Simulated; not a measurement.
# Second-order optical response of BAs

How strongly does BAs double the frequency of light?

Calculated with an electronic-structure code; DFT, PBE, plane-wave PAW, default files, scalar-relativistic, independent-particle optical response without local fields.

## Step 1: The starting structure

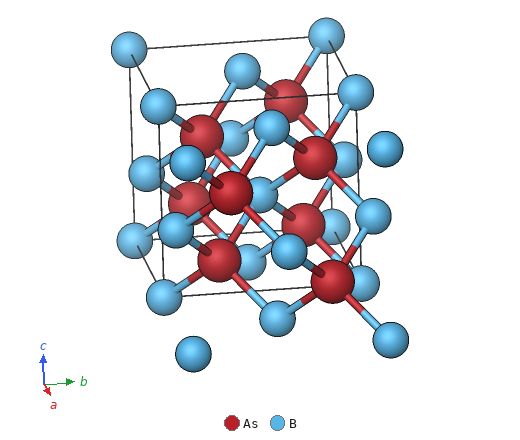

Start, viewed slightly off an axis; arsenic red, boron blue. 2×1×1 cells are drawn. This picture shows the conventional cell, with its axes. Bonds to atoms that aren't drawn are left out. Some periodic images of atoms are drawn too.

## Step 2: Ground state and bands

First the ground state: is it a metal or has it a gap?

This step: DFT, PBE, plane-wave PAW, default files, scalar-relativistic, ground state.

The input, input.yaml:

```yaml
crystal:
  lattice:
    - [0.0, 2.3885, 2.3885]
    - [2.3885, 0.0, 2.3885]
    - [2.3885, 2.3885, 0.0]
  atoms:
    - { symbol: As, position: [0.75, 0.75, 0.75] }
    - { symbol: B, position: [0.0, 0.0, 0.0] }
kpoints:
  mp_grid: { grid: [8, 8, 8] }
  band_path:
    path:
      - [[0.0, 0.0, 0.0], [0.5, 0.0, 0.5], [0.5, 0.25, 0.75], [0.375, 0.375, 0.75], [0.0, 0.0, 0.0], [0.5, 0.5, 0.5], [0.625, 0.25, 0.625], [0.5, 0.25, 0.75], [0.5, 0.5, 0.5], [0.375, 0.375, 0.75]]
      - [[0.625, 0.25, 0.625], [0.5, 0.0, 0.5]]
    npoints: 6
scf:
  occupations: { method: fermi_dirac, width: 0.05 }
  n_extra_bands: 6
hamiltonian:
  xc: pbe
  pseudopotentials: { kind: paw }
output:
  forces: true
  stress: true
  populations: true
  write_bands: true
  write_density: true
  write_potential: true
  elf: true
  volumetric_format: npy
```

The run is started by

```bash
$ dft run input.yaml --threads 4 --pin off --max-ram 8192MiB --backend cpu --events-out ev --progress --plain --runs-dir out
```

Numbers of over 12 decimals in the logs are rounded to 6 here.

The program printed:

```text
[...]
Crystal: 2 atoms, lattice volume = 27.252 Å³
Basis set: ecut = 420 eV, 531 PW (Γ), exchange–correlation on 48×48×48 points (8 copies of the dense FFT grid, shifted against one another)
Bands: 15, of which v1, the nominal top of the filled ones, is band 9 counted from 1 (8 counted from 0)
[...]
Space group: F-43m (ITA 216), of the structure as read, at distance tolerance 3.0e-5 Å
k-points: 29 of 512 (time reversal used)
[...]
preconditioner: auto → none  [insulator: Δε(μ)=1.198 eV  Ē_g=14.631 eV  σ=0.050 eV  W_gap=1.00  n_scr=8 (ndim 8)  ℏωp=20.1 eV  f_vac=0.001  D(μ)=0.00/eV (n_scr^D=0)  ε∞_Penn≈2.9]
[...]
SCF 1 converged in 6 iterations: F = -5012.098095 eV  dr2 = 3.02e-8
[...]
SCF converged after 6 iterations
Free energy (F): -5012.098095 eV
[...]
Fermi energy:    11.707808 eV
[...]
```

It took 6.6 s on 4 threads of Intel Xeon Platinum 8488C (Sapphire Rapids), shared host; peak memory 0.45 GiB.

This step gave:

```
free energy                  : -5012.0981 eV
Fermi energy                 : 11.71 eV
gap by band count            : 1.197 eV
electrons                    : 18
symmetry operations          : 24
pressure                     : 2.770 GPa
volume                       : 27.25 Å³
gap on the path              : 1.191 eV
least direct gap on the path : 3.281 eV
```

There is a gap, 1.19 eV on the path. The cell is left with a pressure of 2.8 GPa, as it stands unrelaxed at this level.

## Step 3: Spectrum

With the density converged, the vertical transitions are summed over the zone.

This step: DFT, PBE, plane-wave PAW, default files, scalar-relativistic, independent-particle optical response without local fields.

input.yaml, the sections that differ from step 2:

```yaml
kpoints:
  mp_grid: { grid: [8, 8, 8] }
scf:
  occupations: { method: fixed }
output:
  optics:
    e_range: [0, 20]
    de: 0.05
    sigma: 0.15
    nscf_kmesh: { grid: [10, 10, 10] }
    bands: { spectra_wanted_up_to: 20 }
# crystal, hamiltonian: as in step 2
```

The program printed:

```text
[...]
Crystal: 2 atoms, lattice volume = 27.252 Å³
Basis set: ecut = 420 eV, 531 PW (Γ)
Bands: 13, of which v1, the nominal top of the filled ones, is band 9 counted from 1 (8 counted from 0)
Symmetry: 24 space group operations
[...]
k-points: 29 of 512 (time reversal used)
[...]
SCF iter   1: F=—  HF=-5012.098032 eV  |F-HF|=—  |Δ(HF+E_count)|=         —  Δρ=8.04e-4  dr2=1.04e-4  ethr=1.77e-3  ⟨swp⟩=4.3  Hψ=1883  notcnv=0  defer=37
[...]
SCF iter   8: F=-5012.098094 eV  HF=-5012.098094 eV  |F-HF|=7.28e-12  |Δ(HF+E_count)|=  4.73e-11  Δρ=1.08e-7  dr2=4.25e-12  ethr=1.00e-12  ⟨swp⟩=4.1  Hψ=1405  notcnv=0
SCF 1 converged in 8 iterations: F = -5012.098094 eV  dr2 = 4.25e-12
[...]
NSCF: frozen V_eff on 47 k-points
[...]
output.optics: what the bands over the 25 summed would add to eps1, eps2 and the energy-loss function is held between a lower and an upper bound (6 Lanczos steps). eps1, eps2 and their loss function (loss_summed_bands) are given on every row as the summed bands alone make them. Along an axis, on a row where the two bounds hold the loss function to about 1 % of the greater of itself and 0.5 % of |1/eps|, its cell (loss_completed) is given, with the completed eps1 and eps2 that it is formed of (a cell that is left empty reads nan in the table and null in the record). The two bounds hold it so along every axis on all 401 rows up to 20.000 eV. [rest of the remark cut]
SCF converged after 8 iterations
Free energy (F): -5012.098094 eV
[...]
Internal energy: -5012.098094 eV  (E = F + TS)
E sigma→0 (E₀):  -5012.098094 eV
Fermi energy:    11.126702 eV
[...]
--- Band table (eV; the first three rows and the last of 29) ---
  k-point 0: bands = [... 5 lower, -4.2770, 11.1267, 11.1267, 11.1267, 14.4073, 14.4073, 14.4073, 15.8003]
  k-point 1: bands = [... 5 lower, -4.0209, 9.1629, 10.6890, 10.6890, 14.5218, 14.9846, 14.9846, 17.0810]
  k-point 2: bands = [... 5 lower, -3.2753, 6.1921, 9.9790, 9.9790, 14.1913, 15.7861, 15.7861, 19.0311]
  k-point 28: bands = [... 5 lower, 0.0641, 3.0745, 5.6456, 5.9402, 16.3925, 17.0683, 17.9428, 18.1741]
```

The job ended after 3.6 s (4 threads; peak memory 0.65 GiB).

The column dr2 measures how far the density is from self-consistency, as an energy; F and HF (Harris–Foulkes) agree once it is small.

Read-outs, printed or worked out from the files:

| Quantity | Value |
| --- | --- |
| electronic dielectric constant ε∞, mean over x, y and z (by symmetry where fewer were run) | 10.10 |
| absorption onset, first axis (α over 10⁴ cm⁻¹, or the direct gap if that lies higher) | 3.281 eV |
| main peak of Im epsilon, first axis | 5.594 eV |
| photocurrent from vertical transitions in a film 500 nm thick on a perfect mirror (two passes), AM1.5G, no front reflection, all carriers collected | 0.8652 mA/cm² |
| least direct gap on the mesh | 3.281 eV |
| bands summed | 25 |
| spectra valid up to | 30.83 eV |
| program's estimate of the k-sum error in Im epsilon | 0.2 % |
| electrons in the f-sum | 8.543 |

The Im ε, any direction has structure finer than the step of the table below, so its rows give means over 1 eV, whole bins alone (the curve runs from 0 to 20 eV). Peaks (eV: height): 5.6: 43.2.

Table of Im ε, any direction by photon energy; means over each step:

```
photon energy (eV)  Im ε, any direction
                 2                    0
                 3                0.666
                 4                 8.86
                 5                 20.1
                 6                 24.3
                 7                 11.8
                 8                 6.10
                 9                 3.49
                10                 2.22
                11                 1.76
                12                 1.36
                13                 1.15
                14                0.886
                15                0.731
                16                0.546
                17                0.488
                18                0.414
                19                0.383
```

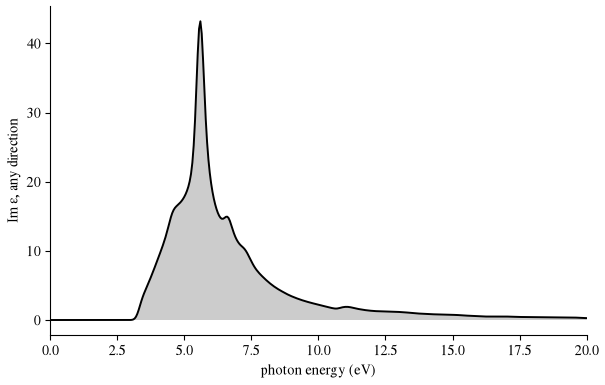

Im ε, any direction, plotted against photon energy.

## Step 4: Second-order susceptibility

The static χ(2) follows from first-order wave functions by the 2n+1 theorem, local fields included.

This step: DFT, PBE, plane-wave PAW, default files, scalar-relativistic, static second-order response by perturbation theory.

input.yaml, the sections that differ from step 3:

```yaml
dielectric:
  raman: true
# crystal, kpoints, scf, hamiltonian: as in step 3
# output: removed
```

The program printed:

```text
[...]
Crystal: 2 atoms, lattice volume = 27.252 Å³
Basis set: ecut = 420 eV, 531 PW (Γ), exchange–correlation on 48×48×48 points (8 copies of the dense FFT grid, shifted against one another)
Bands: 13, of which v1, the nominal top of the filled ones, is band 9 counted from 1 (8 counted from 0)
[...]
k-points: 95 of 512 (irreducible under 4 space group operations, time reversal used)
[...]
SCF 1 converged in 7 iterations: F = -5012.098095 eV  dr2 = 8.04e-11
[...]
DFPT response loops at Γ: preconditioner auto → none (the input reference at scf.mixing.eps_inf says where Resta's filter doesn't serve); β = 0.50; Broyden in place of MSR1
[...]
Bands: 10, of which v1, the nominal top of the filled ones, is band 9 counted from 1 (8 counted from 0)
k-points: 110
[...]
SCF 1 converged in 5 iterations: F = -5012.099700 eV  dr2 = 7.04e-11
[...]
SCF converged after 7 iterations
Free energy (F): -5012.098095 eV
[...]
Fermi energy:    11.126702 eV
[...]
ε∞ (high-frequency dielectric tensor):
[...]
solved inside a basis spanned on kpoints, on 10×10×10 k-points transformed towards the longest dipole: ε∞ is read to err by 3.2e-2, Z* by 1.5e-2 e (field_mesh: kpoints solves on kpoints); Z* is corrected for what the basis lacks
[...]
```

Wall time 40 s (4 threads); peak memory 0.97 GiB.

Numbers from this step:

```
largest chi(2) component at low energy : 34.53 pm/V
```

Static second-order susceptibility; symmetry ties some of these components together. Chi2, by row:

```
component  χ(2) (pm/V)  d (pm/V)
      xyz        34.53     17.27
```

## Step 5: What came out

```json
{
 "gap on the path": "1.19 eV",
 "least direct gap on the path": "3.28 eV",
 "electronic dielectric constant ε∞, mean over x, y and z (by symmetry where fewer were run) (independent particles)": "10.1",
 "absorption onset, first axis (α over 10⁴ cm⁻¹, or the direct gap if that lies higher)": "3.28 eV",
 "main peak of Im epsilon, first axis": "5.59 eV",
 "photocurrent from vertical transitions in a film 500 nm thick on a perfect mirror (two passes), AM1.5G, no front reflection, all carriers collected": "0.865 mA/cm²",
 "largest chi(2) component at low energy (second-order susceptibility)": "34.5 pm/V"
}
```

The largest component at low energy is 34.5 pm/V. In the base spectrum excitons and phonon-assisted transitions are missing, and so are local fields; PBE gaps are as a rule too small, which pulls the onset down and ε∞ up. In the base run ε includes the program's bounded estimate of what the bands above those summed add.

[Logs are printed without paths, hosts, clocks, repeated set-up lines and the standing remarks that a program may print on its own settings, such as how far it seeks lower states.]

[Hosts, paths, dates, database ids (printed as entryN), source tags and the programs' standing remarks are cut or masked in the printed files.]
